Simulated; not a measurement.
# CH₅ClInN: single points with varied inputs

Aim: run CH₅ClInN under a spread of inputs, and see what each costs and gives.

Program: an electronic-structure code, Gaussian basis. Level of theory: the settings change from run to run. These are calculated values, not measurements.

## 1. The relaxed structure

The structure was relaxed beforehand with PBE0-D4 in a triple-zeta def2 set. In takes a core potential in def2 sets; no spin-orbit term is included.

SMILES `C[NH][InH][Cl]`, 9 atoms, charge 0, spin multiplicity 1.

Atoms are counted from 1 here; the program's logs count them from 0.

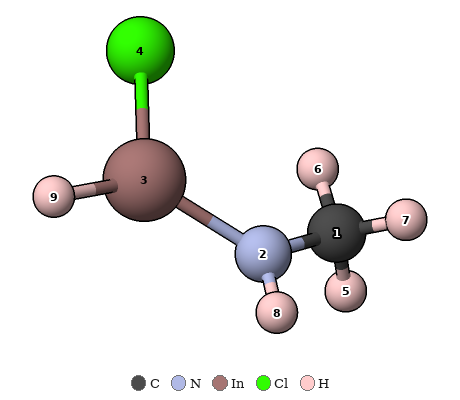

The structure; carbon dark grey, nitrogen light blue, indium brown, chlorine green, hydrogen pink; atoms are numbered from 1 in the order of the file.

## 2. wB97X-V/STO-3G

Options: charge -1, multiplicity 2, a point charge of 2.00 e beside it.

in.yaml

```yaml
crystal:
  periodic: [false, false, false]
  atoms:
    - {symbol: C, position_ang: [0.674218, 0.508034, -1.025377]}
    - {symbol: N, position_ang: [0.658102, -0.131229, 0.270691]}
    - {symbol: In, position_ang: [-0.947045, -0.653778, 1.321458]}
    - {symbol: Cl, position_ang: [-2.862209, -0.068501, 0.109856]}
    - {symbol: H, position_ang: [1.180302, -0.103758, -1.782617]}
    - {symbol: H, position_ang: [-0.347924, 0.672808, -1.371900]}
    - {symbol: H, position_ang: [1.170641, 1.486140, -0.997919]}
    - {symbol: H, position_ang: [1.576195, -0.310832, 0.643631]}
    - {symbol: H, position_ang: [-1.102282, -1.398894, 2.832177]}
basis:
  gaussian: {orbitals: STO-3G, point_charges: [{charge: 2.00, position_ang: [5.579, -0.893, -0.481]}]}
total_charge: -1
magnetization: {spin_polarized: true, initial_magnetization: 1}
hamiltonian: {xc: {name: wB97X-V}}
output: {forces: true}
```

Launch:

```sh
dft run in.yaml --threads 4 --pin off --events-out ev --progress --plain --max-ram 10444MiB
```

The program printed:

```text
Functional definition: wB97X-V
  name "wB97X-V"
  cite "Mardirossian & Head-Gordon, Phys. Chem. Chem. Phys. 16, 9904 (2014) doi:10.1039/C3CP54374A"
  cite "Becke, J. Chem. Phys. 107, 8554 (1997) doi:10.1063/1.475007"
  cite "Vydrov & Van Voorhis, J. Chem. Phys. 133, 244103 (2010) doi:10.1063/1.3521275"
  parameter omega = 0.3/bohr
  parameter cx = 0.167
  parameter cx1 = 0.603
  parameter cx2 = 1.194
  parameter css0 = 0.556
  parameter css1 = -0.257
  parameter cos0 = 1.219
  parameter cos1 = -1.850
  parameter b = 6.0
  parameter c = 0.01
  exchange = spin_sum(e_x_unif_sr(omega)*poly(b97_u_x, 1 - cx, cx1, cx2)) + cx*exact_x_sr(omega) + exact_x_lr(omega)
  correlation = spin_sum(e_c_pw_same_spin*poly(b97_u_same, css0, css1))
      + integral(e_c_pw_opposite_spin*poly(b97_u_opposite, cos0, cos1)) + vv10(b, c)
675 factors; integrals over basis functions are off by at most 4.4e-5 eV
172 factors; integrals over basis functions are off by at most 1.3e-6 eV
mean field evaluation 1: about -169644.8052 eV, gradient 1.3e1 eV
mean field evaluation 2: about -169646.2969 eV, gradient 6.3e0 eV
mean field evaluation 4: about -169647.0940 eV, gradient 2.2e0 eV
mean field evaluation 8: about -169648.2249 eV, gradient 7.5e-1 eV
mean field evaluation 16: about -169648.2090 eV, gradient 6.0e-3 eV
mean field -169648.20902823 eV, -6234.4566901012 hartree, gradient 5.1e-5 eV, S^2 0.754894; 0 other end points of the search recorded, 0 dependent functions left out
the calculation of the forces begins
reference -169648.20902728 eV, -6234.4566900665 hartree; 43, 42 occupied and 8, 9 virtual orbitals, 675 factors
Total energy: -169648.20902728 eV, -6234.4566900665 hartree
Atom 0 at     0.674218     0.508034    -1.025377 Å, force     0.440547    -0.233562     0.744751 eV/Å
Atom 1 at     0.658102    -0.131229     0.270691 Å, force    -3.165690    -0.625438     0.908945 eV/Å
Atom 2 at    -0.947045    -0.653778     1.321458 Å, force     0.687650    -1.075698     1.896722 eV/Å
Atom 3 at    -2.862209    -0.068501     0.109856 Å, force     0.132010     0.086643    -0.149579 eV/Å
Atom 4 at     1.180302    -0.103758    -1.782617 Å, force     0.408264    -0.164050    -0.922832 eV/Å
Atom 5 at    -0.347924     0.672808    -1.371900 Å, force    -0.406092     0.024432    -0.079483 eV/Å
Atom 6 at     1.170641     1.486140    -0.997919 Å, force     0.369231     0.751286    -0.441992 eV/Å
Atom 7 at     1.576195    -0.310832     0.643631 Å, force     1.918186     0.016152     0.191987 eV/Å
Atom 8 at    -1.102282    -1.398894     2.832177 Å, force     0.254242     1.149516    -2.225314 eV/Å
Dipole moment:     0.286574    -0.010676     0.113878 e Å
```

Run time: 2 s. Hardware: 4 threads of Intel Xeon 6975P-C, shared host.

Largest force 3.352 eV/Å, ⟨S²⟩ 0.755.

## 3. HF/def2-mTZVPP

Set apart from the defaults: multiplicity 3, atoms shaken by 0.08 Å, the search for lower states set to light.

in.yaml

```yaml
crystal:
  periodic: [false, false, false]
  atoms:
    - {symbol: C, position_ang: [0.592826, 0.489717, -0.964520]}
    - {symbol: N, position_ang: [0.664484, -0.165458, 0.259698]}
    - {symbol: In, position_ang: [-1.021523, -0.587054, 1.381798]}
    - {symbol: Cl, position_ang: [-2.813224, -0.025872, 0.158625]}
    - {symbol: H, position_ang: [1.241025, 0.017941, -1.748037]}
    - {symbol: H, position_ang: [-0.451489, 0.569687, -1.384996]}
    - {symbol: H, position_ang: [1.209704, 1.423462, -0.975033]}
    - {symbol: H, position_ang: [1.637962, -0.357088, 0.721825]}
    - {symbol: H, position_ang: [-1.077476, -1.397426, 2.863399]}
basis:
  gaussian: {orbitals: def2-mTZVPP}
magnetization: {spin_polarized: true, initial_magnetization: 2}
hamiltonian: {xc: {name: HF}}
scf: {lower_state_search: light}
output: {forces: true}
```

Launched as before.

The program printed:

```text
Functional definition: HF
  name "HF"
  cite "Fock, Z. Phys. 61, 126 (1930) doi:10.1007/BF01340294"
  parent pbe
  exchange = exact_x
  correlation = 0
1306 factors; integrals over basis functions are off by at most 1.1e-3 eV
mean field evaluation 1: about -20238.4863 eV, gradient 1.9e1 eV
mean field evaluation 2: about -20238.5656 eV, gradient 1.9e1 eV
mean field evaluation 4: about -20241.4566 eV, gradient 3.5e0 eV
mean field evaluation 8: about -20242.1561 eV, gradient 7.6e-1 eV
mean field evaluation 16: about -20242.2732 eV, gradient 4.1e-2 eV
mean field evaluation 32: about -20242.2610 eV, gradient 2.9e-1 eV
mean field evaluation 64: about -20240.8467 eV, gradient 7.9e0 eV
mean field evaluation 96: about -20238.4986 eV, gradient 1.1e0 eV
mean field evaluation 128: about -20238.6380 eV, gradient 2.0e0 eV
mean field -20242.27328094 eV, -743.8898223688 hartree, gradient 2.9e-5 eV, S^2 2.024037; 0 other end points of the search recorded, 0 dependent functions left out
the calculation of the forces begins
reference -20242.27328094 eV, -743.8898223688 hartree; 29, 27 occupied and 102, 104 virtual orbitals, 1306 factors
Total energy: -20242.27328094 eV, -743.8898223688 hartree
Atom 0 at     0.592826     0.489717    -0.964520 Å, force     1.516537     1.085685    -3.472079 eV/Å
Atom 1 at     0.664484    -0.165458     0.259698 Å, force     4.323034    -1.449569     0.777011 eV/Å
Atom 2 at    -1.021523    -0.587054     1.381798 Å, force    -0.621906     0.922501     4.173407 eV/Å
Atom 3 at    -2.813224    -0.025872     0.158625 Å, force    -2.024141     0.134166    -1.868238 eV/Å
Atom 4 at     1.241025     0.017941    -1.748037 Å, force    -0.860704    -0.594268     0.720036 eV/Å
Atom 5 at    -0.451489     0.569687    -1.384996 Å, force     1.552398     0.256217     0.990527 eV/Å
Atom 6 at     1.209704     1.423462    -0.975033 Å, force    -1.417468    -0.129949     0.667009 eV/Å
Atom 7 at     1.637962    -0.357088     0.721825 Å, force    -2.630141     0.889696    -1.864474 eV/Å
Atom 8 at    -1.077476    -1.397426     2.863399 Å, force     0.162391    -1.114479    -0.123199 eV/Å
Dipole moment:     1.463976    -0.173845    -0.809489 e Å
```

Run time: 3.3 s. Hardware: 4 threads of Intel Xeon 6975P-C, shared host.

Largest force 4.625 eV/Å, dipole 8.08 D, ⟨S²⟩ 2.024.

## 4. r2SCAN0/STO-3G

in.yaml

```yaml
crystal:
  periodic: [false, false, false]
  atoms:
    - {symbol: C, position_ang: [0.674218, 0.508034, -1.025377]}
    - {symbol: N, position_ang: [0.658102, -0.131229, 0.270691]}
    - {symbol: In, position_ang: [-0.947045, -0.653778, 1.321458]}
    - {symbol: Cl, position_ang: [-2.862209, -0.068501, 0.109856]}
    - {symbol: H, position_ang: [1.180302, -0.103758, -1.782617]}
    - {symbol: H, position_ang: [-0.347924, 0.672808, -1.371900]}
    - {symbol: H, position_ang: [1.170641, 1.486140, -0.997919]}
    - {symbol: H, position_ang: [1.576195, -0.310832, 0.643631]}
    - {symbol: H, position_ang: [-1.102282, -1.398894, 2.832177]}
basis:
  gaussian: {orbitals: STO-3G}
hamiltonian: {xc: {name: r2SCAN0}}
output: {forces: true}
```

Launched as before.

The program printed:

```text
Functional definition: r2SCAN0
  name "r2SCAN0"
  cite "Bursch, Neugebauer, Ehlert & Grimme, J. Chem. Phys. 156, 134105 (2022) doi:10.1063/5.0086040"
  cite "Furness, Kaplan, Ning, Perdew & Sun, J. Phys. Chem. Lett. 11, 8208 (2020) doi:10.1021/acs.jpclett.0c02405"
  cite "Furness, Kaplan, Ning, Perdew & Sun, J. Phys. Chem. Lett. 11, 9248 (2020) doi:10.1021/acs.jpclett.0c03077"
  parent r2scan
  parameter a = 0.25
  parameter k0 = 0.174
  parameter k1 = 0.065
  parameter a1 = 4.9479
  exchange = (1 - a)*r2scan_x(k0 = k0, k1 = k1, a1 = a1) + a*exact_x
  correlation = r2scan_c
675 factors; integrals over basis functions are off by at most 4.4e-5 eV
mean field evaluation 1: about -169662.6897 eV, gradient 2.2e1 eV
mean field evaluation 2: about -169661.0171 eV, gradient 3.4e1 eV
mean field evaluation 4: about -169664.6721 eV, gradient 5.0e-1 eV
mean field evaluation 8: about -169664.6458 eV, gradient 3.0e-3 eV
mean field -169664.64584654 eV, -6235.0607320329 hartree, gradient 2.0e-5 eV, S^2 0.000000; 0 other end points of the search recorded, 0 dependent functions left out
the calculation of the forces begins
reference -169664.64585150 eV, -6235.0607322153 hartree; 42, 42 occupied and 9, 9 virtual orbitals, 675 factors
Total energy: -169664.64585150 eV, -6235.0607322153 hartree
Atom 0 at     0.674218     0.508034    -1.025377 Å, force     0.230739     0.307642    -0.613468 eV/Å
Atom 1 at     0.658102    -0.131229     0.270691 Å, force    -4.341862    -1.215366     2.428452 eV/Å
Atom 2 at    -0.947045    -0.653778     1.321458 Å, force     1.535554     0.102226    -0.212678 eV/Å
Atom 3 at    -2.862209    -0.068501     0.109856 Å, force     0.794857    -0.208807     0.436264 eV/Å
Atom 4 at     1.180302    -0.103758    -1.782617 Å, force     0.173512    -0.051692    -0.233226 eV/Å
Atom 5 at    -0.347924     0.672808    -1.371900 Å, force    -0.233231     0.017089    -0.037028 eV/Å
Atom 6 at     1.170641     1.486140    -0.997919 Å, force     0.171379     0.218891    -0.104556 eV/Å
Atom 7 at     1.576195    -0.310832     0.643631 Å, force     1.499268    -0.066422     0.150696 eV/Å
Atom 8 at    -1.102282    -1.398894     2.832177 Å, force     0.169784     0.896440    -1.814455 eV/Å
Dipole moment:     0.722631    -0.143735     0.302470 e Å
```

It took 0.85 s on 4 threads of Intel Xeon 6975P-C, shared host.

Largest force 5.121 eV/Å, dipole 3.83 D.

## 5. B3LYP5/def2-mTZVP

Options: a point charge of 2.00 e beside it, relativity set to none, the search for lower states set to off.

in.yaml, as its differences from that of step 4:

```diff
@@ -13,4 +13,4 @@
 basis:
-  gaussian: {orbitals: STO-3G}
-hamiltonian: {xc: {name: r2SCAN0}}
-output: {forces: true}
+  gaussian: {orbitals: def2-mTZVP, point_charges: [{charge: 2.00, position_ang: [4.550, 0.232, 0.205]}]}
+hamiltonian: {xc: {name: B3LYP5}, pseudopotentials: {relativity: none}}
+scf: {lower_state_search: off}
```

The command is unchanged.

The program printed:

```text
Functional definition: B3LYP5
  name "B3LYP5"
  cite "Stephens, Devlin, Chabalowski & Frisch, J. Phys. Chem. 98, 11623 (1994) doi:10.1021/j100096a001"
  cite "Becke, Phys. Rev. A 38, 3098 (1988) doi:10.1103/PhysRevA.38.3098"
  cite "Lee, Yang & Parr, Phys. Rev. B 37, 785 (1988) doi:10.1103/PhysRevB.37.785"
  cite "Vosko, Wilk & Nusair, Can. J. Phys. 58, 1200 (1980) doi:10.1139/p80-159"
  parameter a0 = 0.2
  parameter ax = 0.72
  parameter ac = 0.81
  exchange = (1 - a0 - ax)*slater_x + ax*b88_x + a0*exact_x
  correlation = (1 - ac)*vwn5_c + ac*lyp_c
these checks for a lower state are left out or cut short: stability, starts, cluster_reference, orbital_swaps, neighbouring_geometries, increment
1182 factors; their error is unknown
mean field evaluation 1: about -20292.2924 eV, gradient 7.3e1 eV
mean field evaluation 2: about -20236.3203 eV, gradient 1.5e2 eV
mean field evaluation 4: about -20303.3160 eV, gradient 1.4e1 eV
mean field evaluation 8: about -20303.7334 eV, gradient 2.3e-1 eV
mean field evaluation 16: about -20303.7939 eV, gradient 2.6e-4 eV
mean field -20303.79388540 eV, -746.1506628828 hartree, gradient 2.9e-6 eV, S^2 0.000000; 0 other end points of the search recorded, 0 dependent functions left out
reference -20303.79417979 eV, -746.1506737012 hartree; 28, 28 occupied and 83, 83 virtual orbitals, 1182 factors
Total energy: -20303.79417979 eV, -746.1506737012 hartree
Checks for a lower state left out: stability, starts, cluster_reference, orbital_swaps, neighbouring_geometries, increment
```

Wall time 0.45 s (4 threads of Intel Xeon 6975P-C, shared host).

## 6. r2SCAN/def2-mTZVP

Set apart from the defaults: charge -1, multiplicity 2, a point charge of 2.00 e beside it, the search for lower states set to off.

in.yaml, as its differences from that of step 5:

```diff
@@ -13,4 +13,7 @@
 basis:
-  gaussian: {orbitals: def2-mTZVP, point_charges: [{charge: 2.00, position_ang: [4.550, 0.232, 0.205]}]}
-hamiltonian: {xc: {name: B3LYP5}, pseudopotentials: {relativity: none}}
+  gaussian: {orbitals: def2-mTZVP, point_charges: [{charge: 2.00, position_ang: [6.502, -0.324, 0.109]}]}
+total_charge: -1
+magnetization: {spin_polarized: true, initial_magnetization: 1}
+hamiltonian: {xc: {name: r2SCAN}}
 scf: {lower_state_search: off}
+output: {forces: true}
```

The command is unchanged.

The program printed:

```text
Functional definition: r2SCAN
  name "r2SCAN"
  cite "Furness, Kaplan, Ning, Perdew & Sun, J. Phys. Chem. Lett. 11, 8208 (2020) doi:10.1021/acs.jpclett.0c02405"
  cite "Furness, Kaplan, Ning, Perdew & Sun, J. Phys. Chem. Lett. 11, 9248 (2020) doi:10.1021/acs.jpclett.0c03077"
  parent r2scan
  parameter k0 = 0.174
  parameter k1 = 0.065
  parameter a1 = 4.9479
  exchange = r2scan_x(k0 = k0, k1 = k1, a1 = a1)
  correlation = r2scan_c
these checks for a lower state are left out or cut short: stability, starts, cluster_reference, orbital_swaps, neighbouring_geometries, increment
1135 factors; their error is unknown
mean field evaluation 1: about -20303.1499 eV, gradient 3.9e1 eV
mean field evaluation 2: about -20239.1518 eV, gradient 1.0e2 eV
mean field evaluation 4: about -20309.8481 eV, gradient 9.4e0 eV
mean field evaluation 8: about -20310.3663 eV, gradient 1.9e-1 eV
mean field evaluation 16: about -20310.3266 eV, gradient 1.3e-2 eV
mean field evaluation 32: about -20310.3266 eV, gradient 1.5e-5 eV
mean field -20310.32660601 eV, -746.3907359372 hartree, gradient 7.7e-6 eV, S^2 0.752802; 0 other end points of the search recorded, 0 dependent functions left out
the calculation of the forces begins
reference -20310.32663761 eV, -746.3907370982 hartree; 29, 28 occupied and 82, 83 virtual orbitals, 1135 factors
Total energy: -20310.32663761 eV, -746.3907370982 hartree
Atom 0 at     0.674218     0.508034    -1.025377 Å, force    -0.151614     0.041544     0.102769 eV/Å
Atom 1 at     0.658102    -0.131229     0.270691 Å, force    -0.345267     0.520189    -0.863021 eV/Å
Atom 2 at    -0.947045    -0.653778     1.321458 Å, force     0.615984    -0.496158     0.342620 eV/Å
Atom 3 at    -2.862209    -0.068501     0.109856 Å, force    -0.795035     0.245134    -0.375983 eV/Å
Atom 4 at     1.180302    -0.103758    -1.782617 Å, force     0.139919    -0.087167    -0.257731 eV/Å
Atom 5 at    -0.347924     0.672808    -1.371900 Å, force    -0.014001     0.010065    -0.032424 eV/Å
Atom 6 at     1.170641     1.486140    -0.997919 Å, force     0.106453     0.232141    -0.131674 eV/Å
Atom 7 at     1.576195    -0.310832     0.643631 Å, force     1.803587    -0.254912     0.419069 eV/Å
Atom 8 at    -1.102282    -1.398894     2.832177 Å, force    -0.373105    -0.197790     0.683262 eV/Å
Dipole moment:    -1.471564     0.034990     0.113921 e Å
Checks for a lower state left out: stability, starts, cluster_reference, orbital_swaps, neighbouring_geometries, increment
```

Run time: 1.9 s. Hardware: 4 threads of Intel Xeon 6975P-C, shared host.

Largest force 1.869 eV/Å, ⟨S²⟩ 0.753.

## 7. B2PLYP/def2-TZVPD

Set apart from the defaults: multiplicity 3, atoms shaken by 0.15 Å, relativity set to scalar.

in.yaml

```yaml
crystal:
  periodic: [false, false, false]
  atoms:
    - {symbol: C, position_ang: [0.394639, 0.738579, -1.184832]}
    - {symbol: N, position_ang: [0.600876, -0.138619, 0.151151]}
    - {symbol: In, position_ang: [-0.871591, -0.620026, 1.535403]}
    - {symbol: Cl, position_ang: [-3.000338, -0.002507, 0.092601]}
    - {symbol: H, position_ang: [1.152702, 0.006502, -1.495759]}
    - {symbol: H, position_ang: [-0.500233, 0.649443, -1.397723]}
    - {symbol: H, position_ang: [1.361923, 1.343740, -1.061701]}
    - {symbol: H, position_ang: [1.335486, -0.341400, 0.470324]}
    - {symbol: H, position_ang: [-1.204249, -1.404713, 3.096058]}
basis:
  gaussian: {orbitals: def2-TZVPD}
magnetization: {spin_polarized: true, initial_magnetization: 2}
hamiltonian: {xc: {name: B2PLYP}, pseudopotentials: {relativity: scalar}}
output: {forces: true}
```

Launched as before.

The program printed:

```text
Functional definition: B2PLYP
  name "B2PLYP"
  cite "Grimme, J. Chem. Phys. 124, 034108 (2006) doi:10.1063/1.2148954"
  cite "Becke, Phys. Rev. A 38, 3098 (1988) doi:10.1103/PhysRevA.38.3098"
  cite "Lee, Yang & Parr, Phys. Rev. B 37, 785 (1988) doi:10.1103/PhysRevB.37.785"
  parameter a = 0.53
  parameter c = 0.27
  exchange = (1 - a)*b88_x + a*exact_x
  correlation = (1 - c)*lyp_c + c*(mp2_os + mp2_ss)
1633 factors; integrals over basis functions are off by at most 1.1e-3 eV
mean field evaluation 1: about -20307.0264 eV, gradient 4.0e1 eV
mean field evaluation 2: about -20307.0439 eV, gradient 4.0e1 eV
mean field evaluation 4: about -20315.1254 eV, gradient 7.8e0 eV
mean field evaluation 8: about -20315.9796 eV, gradient 8.8e-1 eV
mean field evaluation 16: about -20316.0286 eV, gradient 7.8e-2 eV
mean field evaluation 32: about -20316.0296 eV, gradient 6.1e-5 eV
mean field -20316.02959363 eV, -746.6003168665 hartree, gradient 9.1e-6 eV, S^2 2.019629; 3 other end points of the search recorded, 0 dependent functions left out
11 core orbitals not correlated: weight in the atoms' cores, before any rotation towards them, 1.000 or more for the frozen orbitals, at most 0.000 for the correlated occupied ones
reference -20316.02978772 eV, -746.6003239991 hartree; 18, 16 occupied and 192, 194 virtual orbitals, 1633 factors
second order -27.37732727 eV of doubles, -0.00000000 eV of singles
the calculation of the forces begins
Total energy: -20323.42166608 eV, -746.8719705185 hartree
Relativity: scalar
Atom 0 at     0.394639     0.738579    -1.184832 Å, force    13.871375    -2.593579     6.329571 eV/Å
Atom 1 at     0.600876    -0.138619     0.151151 Å, force   -14.405231     5.381908    -8.382309 eV/Å
Atom 2 at    -0.871591    -0.620026     1.535403 Å, force    -3.089347     0.594122     1.581221 eV/Å
Atom 3 at    -3.000338    -0.002507     0.092601 Å, force     1.030516    -0.410002     0.478454 eV/Å
Atom 4 at     1.152702     0.006502    -1.495759 Å, force    -0.835252    -1.009416    -2.437501 eV/Å
Atom 5 at    -0.500233     0.649443    -1.397723 Å, force    -8.554145     0.423447    -2.573864 eV/Å
Atom 6 at     1.361923     1.343740    -1.061701 Å, force    -2.694443     1.494136    -0.457706 eV/Å
Atom 7 at     1.335486    -0.341400     0.470324 Å, force    14.929911    -3.159066     5.165511 eV/Å
Atom 8 at    -1.204249    -1.404713     3.096058 Å, force    -0.253383    -0.721549     0.296624 eV/Å
Dipole moment:     1.563967     0.018274    -0.513192 e Å
```

Wall time 19 s (4 threads of Intel Xeon 6975P-C, shared host); peak memory 1.2 GiB.

Largest force 17.514 eV/Å, dipole 7.91 D, ⟨S²⟩ 2.020.

(Part 1 of 2 ends here.)
